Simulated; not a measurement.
# Electron–phonon scattering in BaSi3Pt (I4mm), part 2 of 3

How good a conductor is BaSi3Pt (I4mm) when only phonons scatter, and how much computing does the answer need?

DFT PBEsol, scalar-relativistic, plane waves, PAW; PAW set soft_1.

So far. Step 2 (Relaxation): The largest force is now 7.7e-4 eV/Å and the largest stress component 0.0050 GPa. Step 3 (Tight relaxation): The largest force is now 9.5e-5 eV/Å and the largest stress component 2.4e-4 GPa, small enough for phonons. The relaxed cell has a = 4.388, c = 9.959 Å (conventional setting).

## (4) Phonons: q 2×2×2, k 6×6×6

Before any scattering is computed, the phonons show whether the structure is a minimum.

The input, input.yaml:

```yaml
crystal:
  lattice:
    - [-2.1937769757, 2.1937769757, 4.9795305031]
    - [2.1937769757, -2.1937769757, 4.9795305031]
    - [2.1937769757, 2.1937769757, -4.9795305031]
  atoms:
    - { symbol: Ba, position: [0.600520203, 0.600520203, 0.0] }
    - { symbol: Si, position: [0.995873033, 0.995873033, 0.0] }
    - { symbol: Si, position: [0.3570429384, 0.8570429384, 0.5] }
    - { symbol: Si, position: [0.8570429384, 0.3570429384, 0.5] }
    - { symbol: Pt, position: [0.2483198974, 0.2483198974, 0.0] }
kpoints:
  mp_grid: { grid: [6, 6, 6] }
hamiltonian:
  xc: pbesol
  pseudopotentials: { kind: paw, paw: { folder: soft_1 }, xc_functional: pbe }
scf:
  occupations: { method: methfessel_paxton, width: 0.2 }
output:
  eigenvalues: true
phonons:
  method: dfpt
  qmesh: [2, 2, 2]
  temperatures: { t_max: 1000, t_step: 50 }
  qpath:
    path:
      - [[0.0, 0.0, 0.0], [0.0, 0.0, 0.5], [0.25, 0.25, 0.25], [0.0, 0.5, 0.0], [0.0, 0.0, 0.0], [0.5, 0.5, -0.5], [0.29852306, 0.70147694, -0.29852306]]
      - [[-0.29852306, 0.29852306, 0.29852306], [0.0, 0.0, 0.0]]
      - [[0.0, 0.0, 0.5], [-0.09704612, 0.09704612, 0.5]]
      - [[0.5, 0.5, -0.09704612], [0.5, 0.5, -0.5]]
    npoints: 10
```

Run with:

```
dft run input.yaml --threads 8 --pin off --max-ram 20480MiB --backend cpu --events-out ev --progress --plain --runs-dir out
```

Numbers of over 12 decimals in the logs are rounded to 6 here.

What it wrote:

```text
Warning: phonons: the dynamical matrix that this run interpolates holds no multipole term above the dipole-dipole one, and a site of this crystal is no centre of inversion, so its interpolated transverse optical and acoustic branches and sound speeds can stay off near Gamma, and the density of states and the thermodynamics with them. What a run solves at a wave vector of phonons.qpoints, Gamma apart, where the deck admits one, is free of this, and under fd what a larger phonons.supercell samples
[...]
Crystal: 5 atoms, lattice volume = 95.859 Å³
Basis set: ecut = 420 eV, 1897 PW (Γ), exchange–correlation on 80×80×80 points (8 copies of the dense FFT grid, shifted against one another)
Bands: 25, of which v1, the nominal top of the filled ones, is band 20 counted from 1 (19 counted from 0)
Symmetry: 8 space group operations
k-points: 30 of 216 (time reversal used)
[...]
SCF iter   1: F=—  HF=-20125.584190 eV  |F-HF|=—  |Δ(HF+E_count)|=         —  Δρ=1.79e-1  dr2=6.66e1  ethr=3.10e-3  ⟨swp⟩=8.7  Hψ=4222  notcnv=0
[...]
SCF iter  12: F=-20116.135503 eV  HF=-20116.135503 eV  |F-HF|=0.00e0  |Δ(HF+E_count)|=  7.28e-12  S|Δr|=    0.00e0  Δρ=3.16e-8  dr2=5.48e-13  ethr=1.00e-12  ⟨swp⟩=8.7  Hψ=4052  notcnv=0
SCF 1 converged in 12 iterations: F = -20116.135503 eV  dr2 = 5.48e-13
[...]
SCF iter   6: F=-20116.135503 eV  HF=-20116.135503 eV  |F-HF|=1.46e-11  |Δ(HF+E_count)|=    0.00e0  S|Δr|=    0.00e0  Δρ=7.61e-8  dr2=8.76e-12  ethr=1.00e-12  ⟨swp⟩=1.4  Hψ=1025  notcnv=0
SCF 2 converged in 6 iterations: F = -20116.135503 eV  dr2 = 8.76e-12
phonons: the bands overlap, so this run is a metal and interpolates without the dipole-dipole term. If the crystal is really an insulator or semiconductor, its LO-TO splitting is missing
NSCF: frozen V_eff on 30 k-points
[...]
DFPT response loops at q = (0, 0, 0) (fractional): preconditioner auto → Kerker (q_TF=auto, 2.358 Å⁻¹) (partly filled bands, converged f_vac=0.000); β = 1.00, the filter's whole step (`scf.mixing.beta` (0.50) is not read by the response loops under this deck's `scf.mixing.preconditioner`; to damp them name `kerker` or `kerker_dos`, under which they read `scf.mixing.beta`, and type it under 1.00, their step now; both keys bind the ground state too); Broyden in place of MSR1
[...]
SCF converged after 12 iterations
Stability not checked: this state was not tested for a lower state beside it, because cold or Methfessel-Paxton smearing, or corrected tetrahedra, fill the levels in a way that the test cannot read (fill_not_monotonic; see scf.lower_state_search)
Free energy (F): -20116.135503 eV
[...]
Internal energy: -20116.130458 eV  (E = F + TS)
E sigma→0 (E₀):  -20116.134242 eV
Entropy (-TS):   -0.005045 eV (-1.009 meV/atom)
Fermi energy:    12.106723 eV
[...]
--- Band table (eV; the first three rows and the last of 30) ---
  k-point 0: bands = [... 16 lower, 9.0486, 9.9467, 9.9467, 12.6295, 12.6295, 13.4174, 13.5485, 16.0211, ... 1 higher]
  k-point 1: bands = [... 16 lower, 9.1785, 10.2625, 10.8922, 11.1142, 11.7324, 13.8290, 15.0000, 15.1371, ... 1 higher]
  k-point 2: bands = [... 16 lower, 9.1208, 10.0714, 10.5275, 10.5348, 13.9505, 14.6201, 15.2146, 16.3582, ... 1 higher]
  k-point 29: bands = [... 16 lower, 9.5221, 9.6924, 11.6496, 13.4840, 13.4840, 14.1306, 14.4149, 15.0636, ... 1 higher]
--- Phonons (Γ-DFPT): 9 representative perturbations + reference (Σ response iterations 27) ---
  ASR residual: 4.497e-5 → 0.000e0 eV/Å²; symmetrization residual: 3.309e-6 eV/Å²
  ASR residual per site (eV/Å²): 6.44e-6 8.93e-6 8.60e-6 8.60e-6 4.50e-5
  Γ frequencies (cm⁻¹): 0.00 0.00 0.00 117.72 117.72 127.68 173.84 173.84 222.79 238.77 261.75 261.75 311.44 311.44 323.71
--- Phonons (arbitrary-q DFPT): 4 irreducible q on the 2×2×2 mesh ---
  q = [0.0000, 0.0000, 0.0000] (star 1, of the zone-centre solve; hermiticity 6.46e-7, symmetrization 5.69e-14): -0.00 -0.00 0.00 117.72 117.72 127.68 173.84 173.84 222.79 238.77 261.75 261.75 311.44 311.44 323.71
  q = [0.0000, 0.0000, -0.5000] (star 2, 9 solved perturbations in 546 linear systems a pass and spin channel, the states on 68 of 216 k-point pairs; hermiticity 5.17e-6, symmetrization 6.75e-7): 99.28 99.64 107.88 109.37 116.27 123.95 174.30 204.15 240.72 245.30 276.30 286.28 286.88 294.61 370.94
  q = [0.0000, -0.5000, 0.0000] (star 4, 15 solved perturbations on 68 of 216 k-point pairs; hermiticity 1.55e-5, symmetrization 5.59e-6): 82.20 82.26 101.64 107.24 111.17 126.02 157.05 196.54 230.40 239.17 255.37 274.10 293.50 308.43 336.40
[...]
sum rule: each row above includes the acoustic sum rule's correction from the zone centre's row sums; it moved no ω² by more than (0.29 cm⁻¹)²
  mesh force constants: q→R imaginary residual 1.01e-17; ASR residual 4.497e-5 → 0.000e0 eV/Å²; symmetrization residual 5.329e-15 eV/Å²
  interpolated dispersion: 94 rows × 15 modes
  density of states and harmonic sums: on the 16×16×20 q-mesh, interpolated from the force constants of a 2×2×2 supercell (no non-analytic term)
  largest difference from the sums on the solved wave vectors: F 8.93e-2 eV, S 1.22e-4 and C_V 3.23e-5 eV/K
  zero-point energy: 0.180394 eV/cell   skipped modes (ω ≤ 0): 3   left out of the sums: 3.91e-5 of the cell's modes: C_V's classical limit lies that fraction below 3 k_B per atom; for a crystal, a wire or a layer, F and S can be off by more, and a phonons.interpolated_qmesh denser along its periods is the remedy for the sampling
```

Elapsed: 91 s, on 8 threads of Arm Neoverse V2, shared host; peak memory 0.93 GiB.

The column dr2 measures how far the density is from self-consistency, as an energy; F and HF (Harris–Foulkes) agree once it is small.

Numbers from this step:

```yaml
zero_point_energy: 0.1804 eV/cell
share_of_imaginary_modes_in_the_plain_interpolation_between_solved_wavevectors: 0
highest_frequency_solved_or_plainly_interpolated: 370.9 cm⁻¹
debye_temperature_second_moment: 395 K
```

Solved on the 2×2×2 mesh alone; all other wavevectors are interpolated. The phonon branches at the labelled points (cm⁻¹):

| point | branch 1 | branch 2 | branch 3 | branch 4 | branch 12 | branch 13 | branch 14 | branch 15 |
| --- | --- | --- | --- | --- | --- | --- | --- | --- |
| Γ | 0 | 0 | 0 | 118 | 262 | 311 | 311 | 324 |
| X | 99 | 100 | 108 | 109 | 286 | 287 | 295 | 371 |
| P | 99 | 104 | 104 | 111 | 282 | 287 | 295 | 371 |
| N | 82 | 82 | 102 | 107 | 274 | 294 | 308 | 336 |
| Γ | 0 | 0 | 0 | 118 | 262 | 311 | 311 | 324 |
| M | 80 | 80 | 97 | 97 | 254 | 310 | 311 | 311 |
| S | 84 | 89 | 93 | 106 | 272 | 293 | 309 | 333 |
| jump to S0 | 84 | 89 | 93 | 106 | 272 | 293 | 309 | 333 |
| Γ | 0 | 0 | 0 | 118 | 262 | 311 | 311 | 324 |
| jump to X | 99 | 100 | 108 | 109 | 286 | 287 | 295 | 371 |
| R | 95 | 101 | 106 | 109 | 282 | 288 | 296 | 366 |
| jump to G | 95 | 101 | 106 | 109 | 282 | 288 | 296 | 366 |
| M | 80 | 80 | 97 | 97 | 254 | 310 | 311 | 311 |

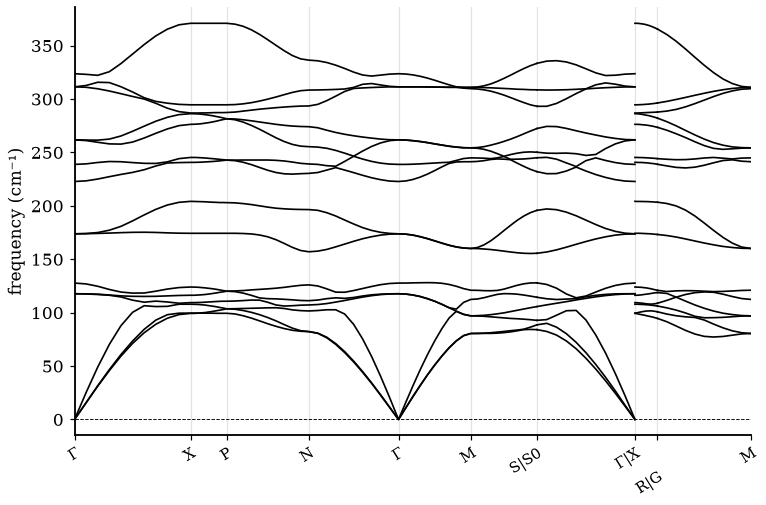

Phonon branches along the path.

Among the solved wavevectors the lowest mode, translations apart, is 80.5 cm⁻¹, so these are real on this k mesh.

## (5) Coupling and resistivity: q 2×2×2, k 6×6×6, scattering 8×8×8

A first run on coarse meshes.

input.yaml, as its differences from that of step 4:

```diff
@@ -31 +31,6 @@
     npoints: 10
+  electrical_resistivity:
+    mesh: [8, 8, 8]
+    temperatures: [20.0, 50.0, 80.0, 100.0, 150.0, 200.0, 273.0, 300.0, 400.0, 500.0, 600.0, 800.0]
+  superconductivity: { mesh: [8, 8, 8], eliashberg_equations: false }
+  electron_occupations: "off"
```

What it wrote:

```text
[...]
Crystal: 5 atoms, lattice volume = 95.859 Å³
Basis set: ecut = 420 eV, 1897 PW (Γ), exchange–correlation on 80×80×80 points (8 copies of the dense FFT grid, shifted against one another)
Bands: 25, of which v1, the nominal top of the filled ones, is band 20 counted from 1 (19 counted from 0)
Symmetry: 8 space group operations
k-points: 30 of 216 (time reversal used)
[...]
SCF iter   1: F=—  HF=-20125.584190 eV  |F-HF|=—  |Δ(HF+E_count)|=         —  Δρ=1.79e-1  dr2=6.66e1  ethr=3.10e-3  ⟨swp⟩=8.7  Hψ=4222  notcnv=0
[...]
SCF iter  12: F=-20116.135503 eV  HF=-20116.135503 eV  |F-HF|=0.00e0  |Δ(HF+E_count)|=  7.28e-12  S|Δr|=    0.00e0  Δρ=3.16e-8  dr2=5.48e-13  ethr=1.00e-12  ⟨swp⟩=8.7  Hψ=4052  notcnv=0
SCF 1 converged in 12 iterations: F = -20116.135503 eV  dr2 = 5.48e-13
[...]
SCF iter   6: F=-20116.135503 eV  HF=-20116.135503 eV  |F-HF|=1.46e-11  |Δ(HF+E_count)|=    0.00e0  S|Δr|=    0.00e0  Δρ=7.61e-8  dr2=8.76e-12  ethr=1.00e-12  ⟨swp⟩=1.4  Hψ=1025  notcnv=0
SCF 2 converged in 6 iterations: F = -20116.135503 eV  dr2 = 8.76e-12
[...]
SCF iter   1: F=—  HF=-20125.584190 eV  |F-HF|=—  |Δ(HF+E_count)|=         —  Δρ=1.79e-1  dr2=6.66e1  ethr=3.10e-3  ⟨swp⟩=8.7  Hψ=4222  notcnv=0
[...]
SCF iter  12: F=-20116.135503 eV  HF=-20116.135503 eV  |F-HF|=3.64e-12  |Δ(HF+E_count)|=  1.09e-11  S|Δr|=    0.00e0  Δρ=3.10e-8  dr2=5.02e-13  ethr=1.00e-12  ⟨swp⟩=2.8  Hψ=1496  notcnv=0
SCF 3 converged in 12 iterations: F = -20116.135503 eV  dr2 = 5.02e-13
[...]
SCF converged after 12 iterations
[...]
Free energy (F): -20116.135503 eV
[...]
Internal energy: -20116.130458 eV  (E = F + TS)
E sigma→0 (E₀):  -20116.134242 eV
Entropy (-TS):   -0.005045 eV (-1.009 meV/atom)
Fermi energy:    12.106723 eV
[...]
--- Band table (eV; the first three rows and the last of 30) ---
  k-point 0: bands = [... 16 lower, 9.0486, 9.9467, 9.9467, 12.6295, 12.6295, 13.4174, 13.5485, 16.0211, ... 1 higher]
  k-point 1: bands = [... 16 lower, 9.1785, 10.2625, 10.8922, 11.1142, 11.7324, 13.8290, 15.0000, 15.1371, ... 1 higher]
  k-point 2: bands = [... 16 lower, 9.1208, 10.0714, 10.5275, 10.5348, 13.9505, 14.6201, 15.2146, 16.3582, ... 1 higher]
  k-point 29: bands = [... 16 lower, 9.5221, 9.6924, 11.6496, 13.4840, 13.4840, 14.1306, 14.4149, 15.0636, ... 1 higher]
[...]
ASR residual: 4.807e-5 → 0.000e0 eV/Å²; symmetrization residual: 2.075e-7 eV/Å²
  ASR residual per site (eV/Å²): 9.35e-6 5.70e-6 7.84e-6 7.84e-6 4.81e-5
[...]
--- Phonons (arbitrary-q DFPT): 4 irreducible q on the 2×2×2 mesh ---
[...]
interpolated dispersion: 94 rows × 15 modes
[...]
--- Electrical resistivity: potentials and phonons of a 2×2×2 supercell ---
  scattering by harmonic phonons alone, with no dipole-dipole term; scattering by other electrons, impurities, surfaces and spin disorder is left out, and so is spin–orbit coupling
  the resistivity is that of a variational response, whose dependence on the energy is improved iteratively
  at the Fermi level of each mesh (of a tensor a third of its trace):
           mesh   spin    states/(eV spin)  plasma energy (eV)         λ      λ_tr    ħω_log (meV)
          8×8×8                     0.8178              4.6086    0.4320    0.4162          21.902
          4×4×4                     0.5521              4.3991    0.2929    0.3001          22.594
  resistivity on the deck's mesh, µΩ·cm:
     T (K)       trace/3  mesh converged            xx            yy            zz    lowest order   relaxation time
     20.00     2.6431e-2              no     2.0991e-2     2.0991e-2     3.7312e-2       4.3263e-2         3.3106e-2
     50.00     7.4637e-1              no     6.0300e-1     6.0300e-1      1.0331e0       9.2615e-1         7.8422e-1
     80.00      2.5176e0              no      2.0367e0      2.0367e0      3.4793e0        2.8954e0          2.5949e0
    100.00      4.1423e0              no      3.3515e0      3.3515e0      5.7240e0        4.5977e0          4.2610e0
    150.00      8.8591e0              no      7.1592e0      7.1592e0      1.2259e1        9.3175e0          9.1200e0
    200.00      1.3722e1              no      1.1082e1      1.1082e1      1.9003e1        1.4125e1          1.4139e1
    273.00      2.0639e1              no      1.6671e1      1.6671e1      2.8576e1        2.1006e1          2.1275e1
    300.00      2.3140e1              no      1.8696e1      1.8696e1      3.2029e1        2.3506e1          2.3854e1
    400.00      3.2190e1              no      2.6037e1      2.6037e1      4.4496e1        3.2587e1          3.3183e1
    500.00      4.0981e1              no      3.3185e1      3.3185e1      5.6573e1        4.1433e1          4.2243e1
    600.00      4.9578e1              no      4.0189e1      4.0189e1      6.8357e1        5.0106e1          5.1103e1
    800.00      6.6408e1              no      5.3912e1      5.3912e1      9.1400e1        6.7136e1          6.8443e1
  mean free path at 20 K (of a tensor a third of its trace): 8452 nm by what each carries, 6782 by the Fermi surface alone
  Hall coefficient in a weak field at 20 K (a third of the trace): 2.669e-10 m³/C (how far it moves between the two finest meshes is not known); by each state's relaxation time: 2.468e-10 m³/C; by a constant relaxation time: 2.703e-10 m³/C
[...]
the resistivity times a path that all electrons share, by the Fermi surface of the deck's mesh alone (a third of the trace): 1.756e-15 Ω·m²
  not converged in the mesh (λ; λ_tr; the resistivity at 20 K by 42.92 %; the resistivity at 50 K by 26.47 %; the resistivity at 80 K by 24.19 %; the resistivity at 100 K by 23.37 %; the resistivity at 150 K by 22.44 %; the resistivity at 200 K by 22.15 %; the resistivity at 273 K by 21.88 %; the resistivity at 300 K by 21.75 %; the resistivity at 400 K by 20.96 %; the resistivity at 500 K by 19.83 %; the resistivity [...]
  vibrations of 8 cells: unjudged by the run; compare a larger repeat
  the changes of the potential over all sites missed a rigid shift's by 0.00 % (the site terms' by 0.02 %)
  between the force constants' wavevectors the phonons are obtained by Fourier interpolation alone: phonons.electron_occupations is off
--- Superconductivity: potentials and phonons of a 2×2×2 supercell ---
  pairing by harmonic phonons, in the closed forms alone; spin fluctuations are left out, and so is spin–orbit coupling
           mesh         λ    ħω_log (meV)  μ* declared at (meV)
          8×8×8    0.4320          21.902               26.518
          4×4×4    0.2929          22.594               26.864
  λ by the species' shares of the modes' patterns: Ba 0.0637, Si 0.2971, Pt 0.0712
  transition temperature on the deck's mesh (K), isotropic and anisotropic, restricted to the Fermi surface (FSR) and over the full bandwidth (FBW), and the last with the density of states resolved in a narrower window:
        μ*   McMillan   Allen–Dynes      iso. FSR      iso. FBW    aniso. FSR    aniso. FBW  narrow window
      0.08      2.341         2.387             -             -             -             -              -
      0.10      1.610         1.639             -             -             -             -              -
      0.12      1.035         1.052             -             -             -             -              -
      0.13      0.804         0.816             -             -             -             -              -
      0.14      0.609         0.618             -             -             -             -              -
      0.16      0.319         0.323             -             -             -             -              -
      0.20      0.050         0.051             -             -             -             -              -
  not judged without the Eliashberg equations: between neighbouring meshes, the two finest first, λ moves by 32.20 %
  vibrations of 8 cells: unjudged by the run; compare a larger repeat
[...]
```

It took 2.5 min on 8 threads; peak memory 1.1 GiB; 16 min of CPU time.

This step gave:

| Item | Value |
| --- | --- |
| resistivity at 300 K | 23.14 μΩ cm, mean of the axes |
| coupling constant λ | 0.432 |
| density of states at the Fermi level | 0.8178 states/eV a spin and cell |
| log mean phonon energy ħω_log | 21.9 meV |
| transport coupling constant λ_tr | 0.4217, 0.4217, 0.4052 (xx, yy, zz) |
| Drude plasma energy | 4.987, 4.987, 3.738 eV (xx, yy, zz) |
| resistivity times mean free path | 14.94, 14.94, 22.8 × 10⁻¹⁶ Ω m² (xx, yy, zz) |
| second-moment phonon energy ħω₂ | 26.52 meV |

The Eliashberg function α²F has structure finer than the step of the table below, so its rows give means over 2 meV, whole bins alone (the curve runs from 0.18 to 45.8 meV). Peaks (meV: height): α²F 14.2: 0.199, 21.4: 0.305, 24.3: 0.240, 28.9: 0.684, 30.0: 0.835, 34.0: 0.428, 38.3: 0.367; α²F tr 21.0: 0.289, 24.3: 0.235, 28.9: 0.660, 30.0: 0.778, 31.8: 0.439, 34.0: 0.412, 38.3: 0.342.

The Eliashberg function α²F by phonon energy; means over each step:

| phonon energy (meV) | α²F | α²F tr |
| --- | --- | --- |
| 2 | 1.9e-4 | 9.2e-5 |
| 4 | 0.00286 | 0.00148 |
| 6 | 0.00942 | 0.00687 |
| 8 | 0.0260 | 0.0241 |
| 10 | 0.0759 | 0.0770 |
| 12 | 0.0990 | 0.100 |
| 14 | 0.137 | 0.129 |
| 16 | 0.0280 | 0.0286 |
| 18 | 8.6e-5 | 8.2e-5 |
| 20 | 0.159 | 0.168 |
| 22 | 0.147 | 0.139 |
| 24 | 0.153 | 0.147 |
| 26 | 0.0194 | 0.0158 |
| 28 | 0.165 | 0.155 |
| 30 | 0.367 | 0.360 |
| 32 | 0.349 | 0.350 |
| 34 | 0.290 | 0.268 |
| 36 | 0.153 | 0.136 |
| 38 | 0.244 | 0.229 |
| 40 | 0.0769 | 0.0635 |
| 42 | 0.0905 | 0.0913 |
| 44 | 0.0432 | 0.0471 |

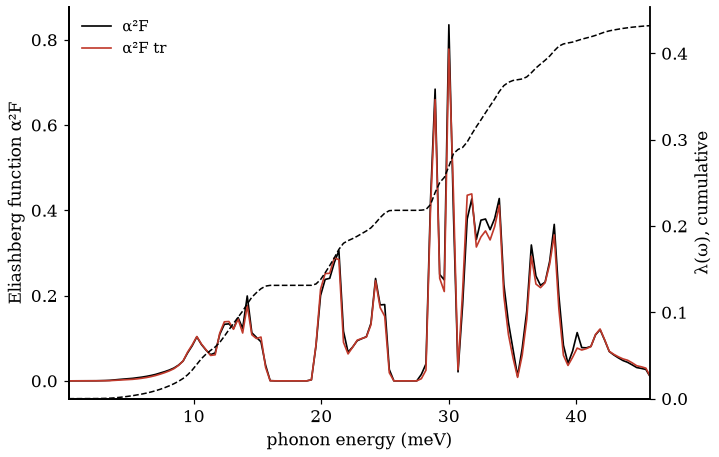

Eliashberg function α²F against phonon energy. The dashed line is the running λ.

Resistivity, by row:

| T (K) | ρ_xx (μΩ cm) | ρ_yy | ρ_zz | ρ by Ziman's lowest order, mean | ρ by relaxation times, mean | within 2 % of the coarser mesh |
| --- | --- | --- | --- | --- | --- | --- |
| 20 | 0.02099 | 0.02099 | 0.03731 | 0.04326 | 0.03311 | no |
| 50 | 0.603 | 0.603 | 1.033 | 0.9262 | 0.7842 | no |
| 80 | 2.037 | 2.037 | 3.479 | 2.895 | 2.595 | no |
| 100 | 3.352 | 3.352 | 5.724 | 4.598 | 4.261 | no |
| 150 | 7.159 | 7.159 | 12.26 | 9.317 | 9.12 | no |
| 200 | 11.08 | 11.08 | 19 | 14.12 | 14.14 | no |
| 273 | 16.67 | 16.67 | 28.58 | 21.01 | 21.27 | no |
| 300 | 18.7 | 18.7 | 32.03 | 23.51 | 23.85 | no |
| 400 | 26.04 | 26.04 | 44.5 | 32.59 | 33.18 | no |
| 500 | 33.18 | 33.18 | 56.57 | 41.43 | 42.24 | no |
| 600 | 40.19 | 40.19 | 68.36 | 50.11 | 51.1 | no |
| 800 | 53.91 | 53.91 | 91.4 | 67.14 | 68.44 | no |

By its own test the run is not converged in the mesh. λ = 0.432 and 23.1 μΩ cm at 300 K. The run's own test puts 22 % between its two finest meshes on the component of the resistivity at 300 K that moves most, so it is not converged. By the run's own test λ moves by 32 % between its two finest scattering meshes.

(Continued in part 3 of 3.)

[Logs are printed without paths, hosts, clocks, repeated set-up lines and the standing remarks that a program may print on its own settings, such as how far it seeks lower states.]

[Hosts, paths, dates, database ids (printed as entryN), source tags and the programs' standing remarks are cut or masked in the printed files.]
